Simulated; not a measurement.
# NaH: elastic constants

Aim: the elastic tensor from the stress of slightly strained cells, and the moduli that follow. Runs: cell and atoms relaxed (PAW); elastic constants (PAW); reference run (PAW); unstrained (PAW); in-plane strain -0.02, out-of-plane length and atoms relaxed (PAW); film at in-plane strain -0.02 (PAW); in-plane strain -0.01, out-of-plane length and atoms relaxed (PAW); film at in-plane strain -0.01 (PAW); in-plane strain -0.005, out-of-plane length and atoms relaxed (PAW); film at in-plane strain -0.005 (PAW); in-plane strain +0.005, out-of-plane length and atoms relaxed (PAW); film at in-plane strain +0.005 (PAW); in-plane strain +0.01, out-of-plane length and atoms relaxed (PAW); film at in-plane strain +0.01 (PAW); in-plane strain +0.02, out-of-plane length and atoms relaxed (PAW); film at in-plane strain +0.02 (PAW).

Computed with an electronic-structure code (DFT r²SCAN, frozen-core PAW, scalar-relativistic unless said, unless a step's input says otherwise).

## Step 1: The starting structure

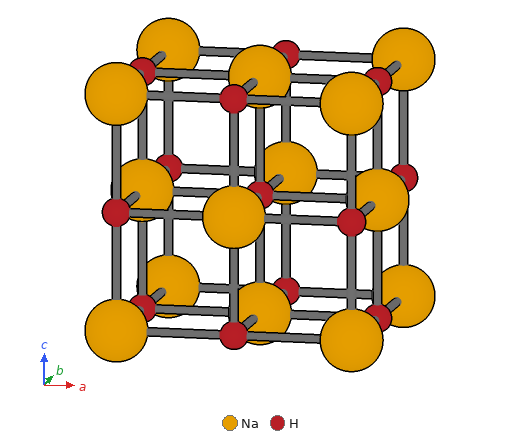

The starting structure, seen slightly off an axis (sodium amber, hydrogen red). Atoms on the faces are drawn again on the opposite ones. The cell drawn here is the conventional one.

Structure file:

```
CELL_PARAMETERS angstrom
2.44000 2.44000 0.00000
-2.44000 2.44000 0.00000
0.00000 2.44000 2.44000
ATOMIC_POSITIONS crystal
Na 0.00000 0.00000 0.00000
H 0.50000 0.50000 0.00000
```

Cartesian axes are those of the input's lattice vectors. The structure goes back to a database entry.

## Step 2: Cell and atoms relaxed, PAW

input.yaml

```yaml
crystal:
  lattice:
    - [2.44, 2.44, 0.0]
    - [-2.44, 2.44, 0.0]
    - [0.0, 2.44, 2.44]
  atoms:
    - { symbol: Na, position: [0.0, 0.0, 0.0] }
    - { symbol: H, position: [0.5, 0.5, 0.0] }
kpoints:
  mp_grid: { grid: [12, 12, 12] }
scf:
  occupations: { method: fermi_dirac, width: 0.08 }
hamiltonian:
  xc: r2scan
  pseudopotentials: { kind: paw }
relax:
  f_tol: 0.002
  max_steps: 80
  cell: {}
output:
  forces: true
  stress: true
```

Launch:

```
$ dft run input.yaml --threads 1 --pin off --max-ram 3072MiB --backend cpu --events-out ev --progress --plain --runs-dir out
```

Output:

```text
Engine: dft
Pseudopotentials: kind: paw
Pseudopotential: Na, paw, valence charge 9, recommended cutoff 500 eV (meta_gga), Na.paw
Pseudopotential: H, paw, valence charge 1, recommended cutoff 500 eV (meta_gga), H.paw
Functional definition: r2SCAN
  parameter k0 = 0.174
  parameter k1 = 0.065
  parameter a1 = 4.9479
  exchange = r2scan_x(k0 = k0, k1 = k1, a1 = a1)
  correlation = r2scan_c
Crystal: 2 atoms, lattice volume = 29.054 Å³
Basis set: ecut = 500 eV, 725 PW (Γ), exchange–correlation on 108×108×108 points (64 copies of the dense FFT grid, shifted against one another)
Bands: 9, of which v1, the nominal top of the filled ones, is band 5 counted from 1 (4 counted from 0)
Symmetry: 48 space group operations
Space group: Fm-3m (ITA 225), of the structure as read, at distance tolerance 3.1e-5 Å
k-points: 72 of 1728
Non-local potential: Na, projectors of the file, l = 0: 3, l = 1: 2, l = 2: 1
Non-local potential: H, projectors of the file, l = 0: 2, l = 1: 1
PAW form: soft (Blöchl's): semilocal exchange-correlation on the pseudo side does not see the compensation charge
PAW frozen core: Na, regenerated for the run's functional (the file was generated under x = pbe(κ = 0.804, μ = 0.2195149727645171), c = pbe(β = 0.06672455060314922))
PAW one-centre angular grid: Na, 302 points (default); XC on 339 of its mesh's 2595 points in the sphere
PAW one-centre angular grid: H, 302 points (default); XC on 160 Gauss nodes
Initial density: superposition of atomic densities (neutral atoms: chi_scale 0, normalization atom), corrected by the library's trained network
Initial wavefunctions: pseudopotential atomic-orbital guess
Functional: x = r2scan, c = r2scan; τ floored in thin density (d = 2e-4 eV/Å³)
SCF iter   1: F=—  HF=-1505.131218 eV  |F-HF|=—  |Δ(HF+E_count)|=         —  Δρ=7.68e-3  dr2=8.28e-3  dr2_τ=7.21e-4  ethr=1.77e-3  ⟨swp⟩=5.0  Hψ=4124  notcnv=0
preconditioner: auto → none  [insulator: Δε(μ)=4.254 eV  Ē_g=11.665 eV  σ=0.080 eV  W_gap=1.00  n_scr=8 (ndim 8)  ℏωp=9.7 eV  f_vac=0.000  D(μ)=0.00/eV (n_scr^D=0)  ε∞_Penn≈1.7]
SCF iter   2: F=—  HF=-1505.130349 eV  |F-HF|=—  |Δ(HF+E_count)|=   8.69e-4  Δρ=1.68e-3  dr2=6.30e-4  dr2_τ=1.90e-4  ethr=8.28e-5  ⟨swp⟩=2.0  Hψ=1865  notcnv=0
SCF iter   3: F=—  HF=-1505.130585 eV  |F-HF|=—  |Δ(HF+E_count)|=   2.37e-4  Δρ=4.37e-4  dr2=2.43e-5  dr2_τ=5.38e-6  ethr=6.30e-6  ⟨swp⟩=3.0  Hψ=1008  notcnv=0
SCF iter   4: F=—  HF=-1505.130630 eV  |F-HF|=—  |Δ(HF+E_count)|=   4.51e-5  Δρ=1.29e-4  dr2=1.43e-6  dr2_τ=4.55e-7  ethr=2.43e-7  ⟨swp⟩=2.0  Hψ=1008  notcnv=0
iter 5 did not close the SCF: its close was put off for the readings that it lacked (scf_convergence_deferred on its scf_iter line)
SCF iter   5: F=-1505.130634 eV  HF=-1505.130634 eV  |F-HF|=4.46e-9  |Δ(HF+E_count)|=   3.52e-6  Δρ=7.08e-6  dr2=8.49e-9  dr2_τ=4.04e-10  ethr=1.43e-8  ⟨swp⟩=2.0  Hψ=1008  notcnv=0
SCF iter   6: F=-1505.130634 eV  HF=-1505.130634 eV  |F-HF|=1.00e-10  |Δ(HF+E_count)|=   2.51e-9  Δρ=5.82e-7  dr2=7.51e-11  dr2_τ=3.29e-12  ethr=8.49e-11  ⟨swp⟩=1.0  Hψ=1946  notcnv=0
SCF 1 converged in 6 iterations: F = -1505.130634 eV  dr2 = 7.51e-11
relax step   1: F+E_penalty+E_count = -1505.13063395 eV  Δ(F+E_penalty+E_count) = +0.000e0 eV  max|allowed force component| = 2.519e-32 eV/Å  Δτ_max = 0.0000 Å  P = -1.167 GPa  Ω = 29.054 Å³  (6 SCF iters, dr2 threshold 1.00e-7 eV, accepted)
Crystal: 2 atoms, lattice volume = 27.792 Å³
Initial density: handed on by an earlier stage of this run
Initial wavefunctions: those handed on with the density
iter 1 solved again at ethr=2.65e-5 eV; its pass at ethr=3.10e-3 eV (dr2=2.65e-3 eV) is discarded
SCF iter   1: F=—  HF=-1505.120046 eV  |F-HF|=—  |Δ(HF+E_count)|=         —  Δρ=2.91e-3  dr2=2.65e-3  dr2_τ=3.31e-3  ethr=2.65e-5  ⟨swp⟩=1.0  Hψ=5138  notcnv=0
automatic band count: iteration 1 solves 8 bands in place of 9: the levels show a gap, and the empty bands left out lie too high to hold charge; the band table lists the bands solved (type scf.n_extra_bands for more)
preconditioner: auto → none  [insulator: Δε(μ)=4.449 eV  Ē_g=10.617 eV  σ=0.080 eV  W_gap=1.00  n_scr=8 (ndim 8)  ℏωp=10.0 eV  f_vac=0.000  D(μ)=0.00/eV (n_scr^D=0)  ε∞_Penn≈1.9]
SCF iter   2: F=—  HF=-1505.136283 eV  |F-HF|=—  |Δ(HF+E_count)|=   1.62e-2  Δρ=6.63e-4  dr2=1.16e-4  dr2_τ=7.28e-6  ethr=2.65e-5  ⟨swp⟩=2.0  Hψ=1152  notcnv=0
SCF iter   3: F=—  HF=-1505.136312 eV  |F-HF|=—  |Δ(HF+E_count)|=   2.95e-5  Δρ=1.50e-4  dr2=5.43e-6  dr2_τ=1.72e-6  ethr=1.16e-6  ⟨swp⟩=3.0  Hψ=936  notcnv=0
SCF iter   4: F=—  HF=-1505.136319 eV  |F-HF|=—  |Δ(HF+E_count)|=   6.32e-6  Δρ=6.35e-5  dr2=4.39e-7  dr2_τ=9.21e-8  ethr=5.43e-8  ⟨swp⟩=2.0  Hψ=648  notcnv=0
SCF iter   5: F=-1505.136320 eV  HF=-1505.136320 eV  |F-HF|=6.30e-9  |Δ(HF+E_count)|=   9.60e-7  Δρ=7.04e-6  dr2=9.31e-9  dr2_τ=2.58e-10  ethr=2.00e-9  ⟨swp⟩=4.0  Hψ=1844  notcnv=0
SCF 2 converged in 5 iterations: F = -1505.136320 eV  dr2 = 9.31e-9
relax step   2: F+E_penalty+E_count = -1505.13631956 eV  Δ(F+E_penalty+E_count) = -5.686e-3 eV  max|allowed force component| = 4.674e-32 eV/Å  Δτ_max = 0.0000 Å  P = -0.195 GPa  Ω = 27.792 Å³  energy of the carried Pulay correction = +1.864e-4 eV  (5 SCF iters, dr2 threshold 2.00e-7 eV, accepted)
Crystal: 2 atoms, lattice volume = 27.552 Å³
iter 1 solved again at ethr=1.01e-6 eV; its pass at ethr=3.10e-3 eV (dr2=1.01e-4 eV) is discarded
SCF iter   1: F=—  HF=-1505.135976 eV  |F-HF|=—  |Δ(HF+E_count)|=         —  Δρ=5.69e-4  dr2=1.01e-4  dr2_τ=1.31e-4  ethr=1.01e-6  ⟨swp⟩=2.0  Hψ=4785  notcnv=0
automatic band count: iteration 1 solves 8 bands in place of 9: the levels show a gap, and the empty bands left out lie too high to hold charge; the band table lists the bands solved (type scf.n_extra_bands for more)
preconditioner: auto → none  [insulator: Δε(μ)=4.413 eV  Ē_g=10.619 eV  σ=0.080 eV  W_gap=1.00  n_scr=8 (ndim 8)  ℏωp=10.0 eV  f_vac=0.000  D(μ)=0.00/eV (n_scr^D=0)  ε∞_Penn≈1.9]
SCF iter   2: F=—  HF=-1505.136493 eV  |F-HF|=—  |Δ(HF+E_count)|=   5.17e-4  Δρ=1.42e-4  dr2=5.48e-6  dr2_τ=2.58e-7  ethr=1.01e-6  ⟨swp⟩=2.0  Hψ=936  notcnv=0
SCF iter   3: F=—  HF=-1505.136493 eV  |F-HF|=—  |Δ(HF+E_count)|=   3.12e-7  Δρ=2.99e-5  dr2=2.15e-7  dr2_τ=6.53e-8  ethr=5.48e-8  ⟨swp⟩=3.0  Hψ=936  notcnv=0
SCF iter   4: F=-1505.136493 eV  HF=-1505.136493 eV  |F-HF|=3.37e-8  |Δ(HF+E_count)|=   2.23e-7  Δρ=1.31e-5  dr2=1.79e-8  dr2_τ=3.68e-9  ethr=9.54e-10  ⟨swp⟩=4.0  Hψ=1653  notcnv=0
SCF 3 converged in 4 iterations: F = -1505.136493 eV  dr2 = 1.79e-8
relax step   3: F+E_penalty+E_count = -1505.13649296 eV  Δ(F+E_penalty+E_count) = -1.734e-4 eV  max|allowed force component| = 2.813e-31 eV/Å  Δτ_max = 0.0000 Å  P = +0.015 GPa  Ω = 27.552 Å³  energy of the carried Pulay correction = +2.228e-4 eV  (4 SCF iters, dr2 threshold 9.54e-8 eV, accepted)
Basis set: ecut = 500 eV, 725 PW (Γ), exchange–correlation on 100×100×100 points (64 copies of the dense FFT grid, shifted against one another)
Initial wavefunctions: pseudopotential atomic-orbital guess (no wavefunctions were taken with the density)
iter 1 solved again at ethr=1.01e-7 eV; its pass at ethr=3.10e-3 eV (dr2=1.01e-5 eV) is discarded
SCF iter   1: F=—  HF=-1505.136303 eV  |F-HF|=—  |Δ(HF+E_count)|=         —  Δρ=5.10e-5  dr2=7.48e-8  dr2_τ=4.24e-7  ethr=1.01e-7  ⟨swp⟩=2.8  Hψ=5754  notcnv=0
preconditioner: auto → none  [insulator: Δε(μ)=4.401 eV  Ē_g=12.024 eV  σ=0.080 eV  W_gap=1.00  n_scr=8 (ndim 8)  ℏωp=10.0 eV  f_vac=0.000  D(μ)=0.00/eV (n_scr^D=0)  ε∞_Penn≈1.7]
SCF iter   2: F=—  HF=-1505.136305 eV  |F-HF|=—  |Δ(HF+E_count)|=   1.13e-6  Δρ=2.60e-5  dr2=1.96e-8  dr2_τ=2.63e-8  ethr=7.48e-10  ⟨swp⟩=2.9  Hψ=972  notcnv=0
SCF iter   3: F=—  HF=-1505.136305 eV  |F-HF|=—  |Δ(HF+E_count)|=   1.31e-7  Δρ=1.28e-6  dr2=3.11e-10  dr2_τ=1.70e-11  ethr=1.96e-10  ⟨swp⟩=3.0  Hψ=1008  notcnv=0
SCF iter   4: F=—  HF=-1505.136305 eV  |F-HF|=—  |Δ(HF+E_count)|=  4.89e-11  Δρ=4.23e-7  dr2=4.15e-11  dr2_τ=5.16e-12  ethr=3.11e-12  ⟨swp⟩=2.3  Hψ=1024  notcnv=0
SCF iter   5: F=-1505.136305 eV  HF=-1505.136305 eV  |F-HF|=4.55e-12  |Δ(HF+E_count)|=  3.23e-11  Δρ=2.04e-7  dr2=7.21e-12  dr2_τ=3.24e-13  ethr=1.00e-12  ⟨swp⟩=5.0  Hψ=2087  notcnv=0
SCF 4 converged in 5 iterations: F = -1505.136305 eV  dr2 = 7.21e-12
relax step   4: F+E_penalty+E_count = -1505.13630470 eV  Δ(F+E_penalty+E_count) = +1.883e-4 eV  max|allowed force component| = 9.655e-32 eV/Å  Δτ_max = 0.0000 Å  P = +0.007 GPa  Ω = 27.552 Å³  stress off target by 6.95e-3 GPa  SCF on the basis re-selected at this cell (its energy is not comparable with the rows above)  (5 SCF iters)
basis re-selected at this cell: Δ(F+E_penalty+E_count) = +1.883e-4 eV, ΔP = -0.008 GPa vs the last step (what re-selecting the basis moved, of the pressure what is left beyond the Pulay correction that the steps carried, after the strain that the cell walked since its last selection, with what the two solves' SCF thresholds leave and, on support functions, any second-order correction that the steps lacked; it is no measure of the basis error at this ecutwfc). The dense FFT grid was sized anew with the basis: this SCF ran on 25×25×25 points, the steps before it on 27×27×27, so part of this shift can come from that change (see relax.cell in the input reference). This SCF's stress stands 6.95e-3 GPa from its target on what of the cell is left free (relax.cell.stress_tol is 5.00e-2 GPa) and its largest allowed force component is 9.66e-32 eV/Å (relax.f_tol is 2.00e-3 eV/Å): within both
SCF converged after 5 iterations
Free energy (F): -1505.136305 eV
Harris-Foulkes:  -1505.136305 eV  (|F-HF|=4.55e-12)
Internal energy: -1505.136305 eV  (E = F + TS)
E sigma→0 (E₀):  -1505.136305 eV
Fermi energy:    2.910810 eV
--- Per-component energies (eV) ---
  E_band       = -237.599206
  E_kinetic    = 134.465895
  E_local      = -1323.961624  (includes V_loc(G=0)·N_el)
  E_nonlocal   = 117.388245
  E_hartree    = 475.218836
  E_xc         = -46.017221
  E_vxc        = -67.851906  (∫ρ·V_xc dr)
  E_paw        = -268.168273  (= ΣΔE_a)
  E_vpaw       = -53.388811  (= ΣTr[D̂ρ^β])
  E_aug_tail   = -0.000435  (compensation charges beyond the density's cutoff)
  E_vtau       = 5.311681  (kinetic-family band-sum trace: ∫τ·v_τ [+ j·A + Jᵃ·Aᵃ] dr)
  E_ewald      = -594.035460
  E_core_change = -0.026267  (= ΣΔE_core)
  E_smearing   = -0.000000  (= −TS)
  E_closure    = 0.000000  (closes the sum)
  Σ components = -1505.136305   (vs F -1505.136305, Δ=0.00e0)
--- Forces (eV/Å), atoms counted from 1 ---
  atom   1  Na    -0.00000000    -0.00000000     0.00000000
  atom   2  H     -0.00000000    -0.00000000    -0.00000000
  max |Σ_I F_I| component: 2.01e-31 eV/Å
--- Stress (GPa, compression-positive) ---
        0.006953       0.000000      -0.000000
        0.000000       0.006953      -0.000000
       -0.000000      -0.000000       0.006953
  P = ⅓ Tr σ = 0.0070 GPa (0.070 kbar)
--- Relaxed structure (3 steps of the walk, 3 accepted, 1 SCFs on fresh bases) ---
  F+E_penalty+E_count = -1505.13630470 eV   max|allowed force component| = 9.655e-32 eV/Å   (the final SCF, on the basis selected at the relaxed cell)
  cell:  # Å, volume = 27.5519 Å³
    - [2.3972153352518033, 2.3972153352518033, 4.585834829606031e-34]
    - [-2.3972153352518033, 2.3972153352518033, 5.604909236185149e-34]
    - [-4.013647894800127e-34, 2.3972153352518033, 2.3972153352518033]
  atoms:
    - { symbol: Na, position: [7.810935139890499e-36, -4.52212034414657e-36, -2.2930276474561463e-49] }
    - { symbol: H, position: [0.5, 0.5, 1.7105694144590052e-49] }
```

Wall time 6.1 s (1 thread of Intel Xeon Platinum 8488C (Sapphire Rapids), shared host); peak memory 0.43 GiB.

Step by step:

```csv
step,energy from step 1 (eV/cell),largest force component (eV/Å),pressure (GPa),volume (Å³)
1,0.0000,0.0000,-1.17,29.05
2,-0.0057,0.0000,-0.20,27.79
3,-0.0059,0.0000,0.01,27.55
4,-0.0057,0.0000,0.01,27.55
```

Step 1 is the start. Step 4 repeats the geometry before on a plane-wave basis chosen anew for that cell, so the energy can jump there without any move; the table keeps such jumps.

| input's cell | before | after | change |
| --- | --- | --- | --- |
| a (Å) | 3.451 | 3.390 | -1.8 % |
| b (Å) | 3.451 | 3.390 | -1.8 % |
| c (Å) | 3.451 | 3.390 | -1.8 % |
| volume (Å³/atom) | 14.53 | 13.78 | -5.2 % |

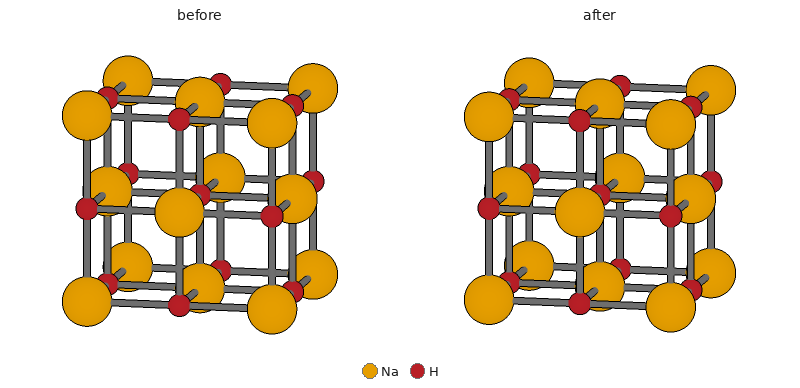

Before and after, at one scale.

(Part 1 of 4 ends here.)
